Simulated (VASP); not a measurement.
# Hf (Hafnium) under strain, part 2 of 3

How does the pressure of Hf (Hafnium) answer to a change of volume? The bands are shown for each cell. All runs use PBE. Left out of this account: 1 further run (self-consistent run: a reference on another mesh). The start is a cell from a database of measured crystal structures.

VASP 6.6.1; PBE; plane waves and PAW (Hf_pv).

Still holding for the runs below: Spin-orbit coupling is off here; with elements this heavy it splits and shifts levels by tenths of an eV or more.

So far, pressure (GPa): step 2 (bands, cell as listed) 0.207; step 3 (cell volume +4.0 %) -3.81.

**4. Bands, volume times 1.08**

The cell is expanded evenly, with fractional positions held.

Contents of INCAR:

```
SYSTEM = Hf
PREC = Accurate
ENCUT = 400
EDIFF = 1E-06
NELM = 100
ISMEAR = -1
SIGMA = 0.05
LREAL = .FALSE.
ALGO = Normal
GGA = PE
NBANDS = 22
LASPH = .TRUE.
LORBIT = 11
LWAVE = .FALSE.
LCHARG = .FALSE.
KPAR = 2
```

Contents of POSCAR:

```
Hf
1.0
    3.2797680652      0.0000000000      0.0000000000
   -1.6398840326      2.8403624630      0.0000000000
    0.0000000000      0.0000000000      5.1892298059
Hf
2
Direct
    0.3333333333      0.6666666667      0.2500000000
    0.6666666667      0.3333333333      0.7500000000
```

Contents of KPOINTS:

```
Automatic mesh
0
Gamma
14 14 8
0 0 0
```

Contents of KPOINTS_OPT:

```
Line mode
16
Line-mode
Reciprocal
  0.00000000   0.00000000   0.00000000 GAMMA
  0.50000000   0.00000000   0.00000000 M

  0.50000000   0.00000000   0.00000000 M
  0.33333333   0.33333333   0.00000000 K

  0.33333333   0.33333333   0.00000000 K
  0.00000000   0.00000000   0.00000000 GAMMA

  0.00000000   0.00000000   0.00000000 GAMMA
  0.00000000   0.00000000   0.50000000 A

  0.00000000   0.00000000   0.50000000 A
  0.50000000   0.00000000   0.50000000 L

  0.50000000   0.00000000   0.50000000 L
  0.33333333   0.33333333   0.50000000 H

  0.33333333   0.33333333   0.50000000 H
  0.00000000   0.00000000   0.50000000 A

  0.50000000   0.00000000   0.50000000 L
  0.50000000   0.00000000   0.00000000 M

  0.33333333   0.33333333   0.00000000 K
  0.33333333   0.33333333   0.50000000 H
```

Potentials, in the order of the species: Hf_pv (PBE family, release 64).

Command:

```bash
$ mpirun -np 2 vasp_std
```

The program printed:

```text
[... set-up lines as in an earlier step ...]
 entering main loop
       N       E                     dE             d eps       ncg     rms          rms(c)
DAV:   1     0.538327996379E+02    0.53833E+02   -0.92156E+03  5368   0.699E+02
DAV:   2    -0.184159646475E+02   -0.72249E+02   -0.69451E+02  6506   0.198E+02
DAV:   3    -0.205750254505E+02   -0.21591E+01   -0.21440E+01  6610   0.235E+01
DAV:   4    -0.205905075363E+02   -0.15482E-01   -0.15480E-01  6356   0.243E+00
DAV:   5    -0.205906531901E+02   -0.14565E-03   -0.14565E-03  6614   0.209E-01    0.616E+01
DAV:   6    -0.199884909199E+02    0.60216E+00   -0.45000E-01  6078   0.372E+00    0.364E+01
DAV:   7    -0.197861383146E+02    0.20235E+00   -0.75154E-01  6444   0.458E+00    0.179E+00
DAV:   8    -0.197744955507E+02    0.11643E-01   -0.61955E-02  6050   0.127E+00    0.269E-01
DAV:   9    -0.197747112137E+02   -0.21566E-03   -0.21734E-03  6796   0.266E-01    0.124E-01
DAV:  10    -0.197746870540E+02    0.24160E-04   -0.10167E-04  6212   0.557E-02    0.909E-02
DAV:  11    -0.197746903863E+02   -0.33323E-05   -0.60787E-06  6542   0.143E-02    0.128E-02
DAV:  12    -0.197746905449E+02   -0.15859E-06   -0.30133E-07  4194   0.319E-03
   1 F= -.19774691E+02 E0= -.19768115E+02  d E =-.131502E-01
 Start KPOINTS_OPT (optional k-point list driver)
k-point batch [1-120\144]
       N       E                     dE             ncg
DAV:   1    -0.265400870146E+05   -0.81504E+05     5352
DAV:   2    -0.354429487124E+05   -0.89029E+04     6416
DAV:   3    -0.357217971133E+05   -0.27885E+03     6608
DAV:   4    -0.357241459314E+05   -0.23488E+01     6558
DAV:   5    -0.357241717538E+05   -0.25822E-01     6496
DAV:   6    -0.357241721478E+05   -0.39399E-03     6548
DAV:   7    -0.357241721540E+05   -0.61720E-05     5504
DAV:   8    -0.357241721544E+05   -0.40424E-06     4378
k-point batch [121-144\144]
       N       E                     dE             ncg
DAV:   1     0.393956340269E+05   -0.22710E+05     1064
DAV:   2     0.376561860775E+05   -0.17394E+04     1278
DAV:   3     0.376033980198E+05   -0.52788E+02     1326
DAV:   4     0.376029648089E+05   -0.43321E+00     1276
DAV:   5     0.376029597590E+05   -0.50499E-02     1354
DAV:   6     0.376029596756E+05   -0.83339E-04     1286
DAV:   7     0.376029596741E+05   -0.15354E-05     1168
DAV:   8     0.376029596740E+05   -0.90178E-07      836
```

Run time: 56 s. Hardware: 2 MPI ranks of AMD EPYC 7R43, shared host; peak memory 0.44 GiB.

OUTCAR, selected parts (step 4):

```text
  LATTYP: Found a hexagonal cell.
 ALAT       =     3.2797680652
 C/A-ratio  =     1.5821941377

 Found    120 irreducible k-points:

   ENCUT  =  400.0 eV  29.40 Ry    5.42 a.u.   5.35  5.35  8.46*2*pi/ulx,y,z

   NELECT =      20.0000    total number of electrons

 E-fermi :   4.4030

 k-point     1 :       0.0000    0.0000    0.0000
  band No.  band energies     occupation
    ...
      4     -26.0966      2.00000
      5     -26.0878      2.00000
      6     -26.0878      2.00000
      7      -2.7156      2.00000
      8       0.9162      2.00000
      9       4.7995      0.00072
     10       5.5502      0.00000
     11       5.5502      0.00000
     12       5.7958      0.00000
     13       6.2876      0.00000
    ...

 k-point     2 :       0.0714    0.0000    0.0000
  band No.  band energies     occupation
    ...
      4     -26.1103      2.00000
      5     -26.1014      2.00000
      6     -26.0908      2.00000
      7      -2.5743      2.00000
      8       1.0572      2.00000
      9       4.6311      0.02066
     10       5.1811      0.00000
     11       5.6822      0.00000
     12       6.0638      0.00000
     13       6.1517      0.00000
    ...

  Total       -2.1197711     -2.1197711     -2.2375121     -0.0000000      0.0000000      0.0000000
  in kB      -70.2554066    -70.2554066    -74.1576870     -0.0000000      0.0000000      0.0000000
  external PRESSURE =     -71.5561667 kB  Pullay stress =       0.0000000 kB

  energy-cutoff  :      400.00
  volume of cell :       48.34
      direct lattice vectors                 reciprocal lattice vectors
     3.279768065  0.000000000  0.000000000     0.304899609  0.176033871  0.000000000
    -1.639884033  2.840362463  0.000000000     0.000000000  0.352067742  0.000000000
     0.000000000  0.000000000  5.189229806     0.000000000  0.000000000  0.192706825

 POSITION                                       TOTAL-FORCE (eV/Angst)
 -----------------------------------------------------------------------------------
     -0.00000      1.89357      1.29731         0.000000     -0.000000      0.000000
      1.63988      0.94679      3.89192        -0.000000      0.000000      0.000000
 -----------------------------------------------------------------------------------
    total drift:                               -0.000000      0.000000     -0.000000

  FREE ENERGIE OF THE ION-ELECTRON SYSTEM (eV)
  ---------------------------------------------------
  free  energy   TOTEN  =       -19.7746905449 eV

  energy  without entropy=      -19.7615403226  energy(sigma->0) =      -19.76811543

 total charge
# of ion       s       p       d       tot
------------------------------------------
    1        0.377   6.353   1.458   8.188
    2        0.377   6.353   1.458   8.188
--------------------------------------------------
tot          0.753  12.706   2.916  16.375

[... 4 parts as in an earlier step ...]

[... 7 further parts left out ...]
```

Numbers from this step:

```yaml
free_energy_toten: -19.77 eV
energy_at_zero_smearing: -19.77 eV
fermi_energy: 4.403 eV
pressure: -7.156 GPa
```

Electronic bands along the path, in eV, zero at the Fermi level; # counts the bands kept:

```tsv
point	#1	#2	#3	#4	#5	#6	#7	#8
Γ	-7.12	-3.49	0.40	1.15	1.15	1.39	1.88	1.88
M	-3.23	-2.49	-2.00	-0.91	0.77	0.79	1.54	5.38
K	-1.87	-1.76	-1.76	-1.38	0.34	0.34	1.88	4.77
Γ	-7.12	-3.49	0.40	1.15	1.15	1.39	1.88	1.88
A	-5.27	-5.27	0.16	0.16	1.04	1.04	1.04	1.04
L	-3.18	-3.18	-0.88	-0.88	0.95	0.95	2.47	2.47
H	-1.64	-1.64	-1.35	-1.35	-0.27	-0.27	2.37	2.37
A	-5.27	-5.27	0.16	0.16	1.04	1.04	1.04	1.04
jump to L	-3.18	-3.18	-0.88	-0.88	0.95	0.95	2.47	2.47
M	-3.23	-2.49	-2.00	-0.91	0.77	0.79	1.54	5.38
jump to K	-1.87	-1.76	-1.76	-1.38	0.34	0.34	1.88	4.77
H	-1.64	-1.64	-1.35	-1.35	-0.27	-0.27	2.37	2.37
```

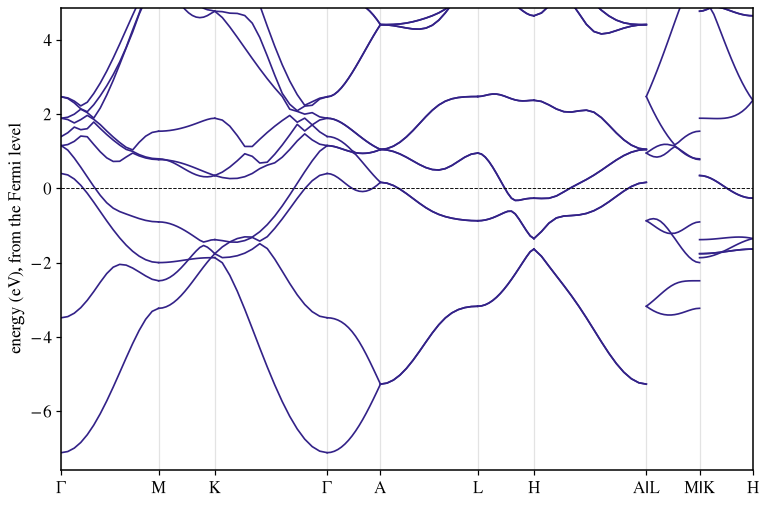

Electronic bands along the path.

 The pressure is -7.16 GPa.

Between step 2 and this run (cell volume +8.0 %) the value for the pressure moves from 0.207 GPa to -7.16 GPa.

**5. Bands, sheared, principal strains -4.2, +0.6, +3.8 %**

The cell is sheared at fixed volume, which lowers its symmetry.

INCAR is that of step 4.

Contents of POSCAR:

```
Hf
1.0
    3.2496960000     -0.0908410000     -0.0156280000
   -1.7035190000      2.7521710000      0.0601410000
   -0.0247260000      0.0956000000      5.0947590000
Hf
2
Direct
    0.3333333333      0.6666666667      0.2500000000
    0.6666666667      0.3333333333      0.7500000000
```

KPOINTS is that of step 4.

Contents of KPOINTS_OPT:

```
Line mode
16
Line-mode
Reciprocal
  0.00000000   0.00000000   0.50000000 X
  0.00000000   0.00000000   0.00000000 GAMMA

  0.00000000   0.00000000   0.00000000 GAMMA
  0.50000000   0.00000000   0.00000000 Y

  0.50000000   0.00000000   0.50000000 L
  0.00000000   0.00000000   0.00000000 GAMMA

  0.00000000   0.00000000   0.00000000 GAMMA
 -0.50000000   0.50000000   0.00000000 Z

 -0.50000000   0.50000000   0.50000000 N
  0.00000000   0.00000000   0.00000000 GAMMA

  0.00000000   0.00000000   0.00000000 GAMMA
  0.00000000   0.50000000   0.00000000 M

  0.00000000   0.50000000   0.50000000 R
  0.00000000   0.00000000   0.00000000 GAMMA
```

Command:

```bash
$ mpirun -np 2 vasp_std
```

The program printed:

```text
[... set-up lines as in an earlier step ...]
 entering main loop
       N       E                     dE             d eps       ncg     rms          rms(c)
DAV:   1     0.552072698998E+02    0.55207E+02   -0.92565E+03 35040   0.709E+02
DAV:   2    -0.183285842911E+02   -0.73536E+02   -0.70586E+02 41712   0.201E+02
DAV:   3    -0.204887436040E+02   -0.21602E+01   -0.21483E+01 43642   0.241E+01
DAV:   4    -0.205024140828E+02   -0.13670E-01   -0.13669E-01 41640   0.231E+00
DAV:   5    -0.205025328989E+02   -0.11882E-03   -0.11881E-03 44166   0.192E-01    0.646E+01
DAV:   6    -0.199838721406E+02    0.51866E+00   -0.36647E-01 41466   0.347E+00    0.383E+01
DAV:   7    -0.198046579715E+02    0.17921E+00   -0.65674E-01 42930   0.438E+00    0.183E+00
DAV:   8    -0.197953166024E+02    0.93414E-02   -0.53219E-02 40550   0.118E+00    0.186E-01
DAV:   9    -0.197955248477E+02   -0.20825E-03   -0.20462E-03 43702   0.248E-01    0.132E-01
DAV:  10    -0.197955057401E+02    0.19108E-04   -0.91164E-05 40720   0.534E-02    0.988E-02
DAV:  11    -0.197955074945E+02   -0.17543E-05   -0.72732E-06 43080   0.155E-02    0.173E-02
DAV:  12    -0.197955078486E+02   -0.35417E-06   -0.43661E-07 28932   0.390E-03
   1 F= -.19795508E+02 E0= -.19788555E+02  d E =-.139052E-01
 Start KPOINTS_OPT (optional k-point list driver)
k-point batch [1-112\112]
       N       E                     dE             ncg
DAV:   1    -0.497138420024E+04   -0.58304E+05     5000
DAV:   2    -0.131998414745E+05   -0.82285E+04     5984
DAV:   3    -0.134437127311E+05   -0.24387E+03     6216
DAV:   4    -0.134456020168E+05   -0.18893E+01     5898
DAV:   5    -0.134456213916E+05   -0.19375E-01     6158
DAV:   6    -0.134456216489E+05   -0.25733E-03     5826
DAV:   7    -0.134456216518E+05   -0.28547E-05     4946
DAV:   8    -0.134456216520E+05   -0.26367E-06     4104
```

It took 3.7 min on 2 MPI ranks; peak memory 1.4 GiB; 7.4 min of CPU time.

Parts of OUTCAR (step 5):

```text
   k-points           NKPTS =    788   k-points in BZ     NKDIM =    788   number of bands    NBANDS=     22

   ENCUT  =  400.0 eV  29.40 Ry    5.42 a.u.   5.30  5.28  8.31*2*pi/ulx,y,z

   NELECT =      20.0000    total number of electrons

 E-fermi :   4.8907

 k-point     1 :       0.0000    0.0000    0.0000
  band No.  band energies     occupation
    ...
      4     -25.3256      2.00000
      5     -25.2923      2.00000
      6     -25.2327      2.00000
      7      -2.4612      2.00000
      8       1.1856      2.00000
      9       5.4770      0.00002
     10       5.5025      0.00001
     11       6.1960      0.00000
     12       6.3680      0.00000
     13       6.7834      0.00000
    ...

  Total       -0.4908759      1.0436192     -0.2294269      1.0976924     -0.5260289      0.0840078
  in kB      -17.5705849     37.3556747     -8.2121886     39.2911896    -18.8288657      3.0070053
  external PRESSURE =       3.8576338 kB  Pullay stress =       0.0000000 kB

 POSITION                                       TOTAL-FORCE (eV/Angst)
 -----------------------------------------------------------------------------------
     -0.05863      1.82840      1.30857         0.126280     -0.099659      0.039523
      1.58008      0.92853      3.83070        -0.126280      0.099659     -0.039523
 -----------------------------------------------------------------------------------
    total drift:                               -0.000000      0.000000     -0.000000

  FREE ENERGIE OF THE ION-ELECTRON SYSTEM (eV)
  ---------------------------------------------------
  free  energy   TOTEN  =       -19.7955078486 eV

  energy  without entropy=      -19.7816026113  energy(sigma->0) =      -19.78855523

[... 1 part as in an earlier step ...]

[... 14 further parts left out ...]
```

The path and its labels are those of the sheared lattice, so a letter need not mean the same point as in the unstrained cell.

Numbers from this step:

| Quantity | Value |
| --- | --- |
| irreducible k-points | 788 |
| symmetry operations | 2 |
| free energy (TOTEN) | -19.80 eV |
| energy at zero smearing | -19.79 eV |
| Fermi energy | 4.891 eV |
| pressure | 0.3858 GPa |

Electronic bands along the path, in eV, zero at the Fermi level; # counts the bands kept:

```tsv
point	#1	#2	#3	#4	#5	#6	#7	#8
X	-5.41	-5.40	0.06	0.10	0.60	0.63	1.72	1.74
Γ	-7.35	-3.71	0.59	0.61	1.31	1.48	1.89	2.54
Y	-3.23	-2.69	-2.23	-0.61	0.48	1.00	1.91	5.79
jump to L	-3.35	-3.32	-1.00	-0.94	1.29	1.42	2.54	2.55
Γ	-7.35	-3.71	0.59	0.61	1.31	1.48	1.89	2.54
Z	-3.47	-2.75	-2.21	-0.98	0.69	1.13	1.61	5.86
jump to N	-3.53	-3.44	-1.12	-0.99	0.78	1.06	3.13	3.22
Γ	-7.35	-3.71	0.59	0.61	1.31	1.48	1.89	2.54
M	-3.22	-2.71	-2.23	-0.57	0.46	1.00	1.92	5.86
jump to R	-3.37	-3.26	-1.05	-0.88	1.20	1.59	2.43	2.53
Γ	-7.35	-3.71	0.59	0.61	1.31	1.48	1.89	2.54
```

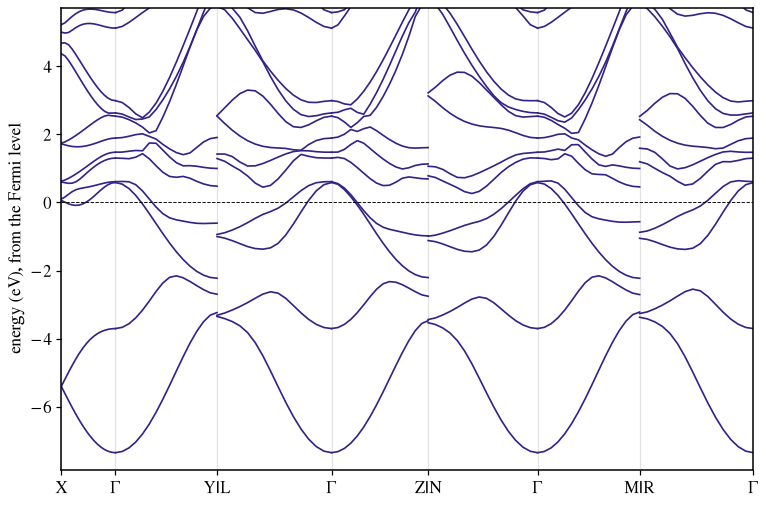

Electronic bands along the path.

Force by atom:

```tsv
atom	x (eV/Å)	y (eV/Å)	z (eV/Å)	size
Hf1	0.126	-0.100	0.040	0.166
Hf2	-0.126	0.100	-0.040	0.166
```

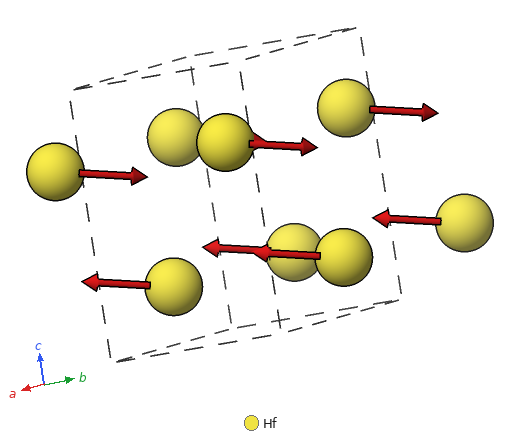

Force as arrows, the longest 0.166 eV/Å. 2×2×1 cells are drawn.

 The pressure is 0.39 GPa, and the symmetry operations fall from 24 to 2.

(Part 2 of 3 ends here.)

[Lines on the potential files, build, host, timing and source positions are cut from VASP's logs without a mark.]

[Logs are printed without paths, hosts, clocks, repeated set-up lines and the standing remarks that a program may print on its own settings, such as how far it seeks lower states.]

[Hosts, paths, dates, database ids (printed as entryN), source tags and the programs' standing remarks are cut or masked in the printed files.]

[A measured line is paired with the nearest computed mode of its activity, which favours agreement.]

[In band tables of VASP the shares of atoms and orbitals are scaled to a sum of 1 inside the atoms' spheres.]
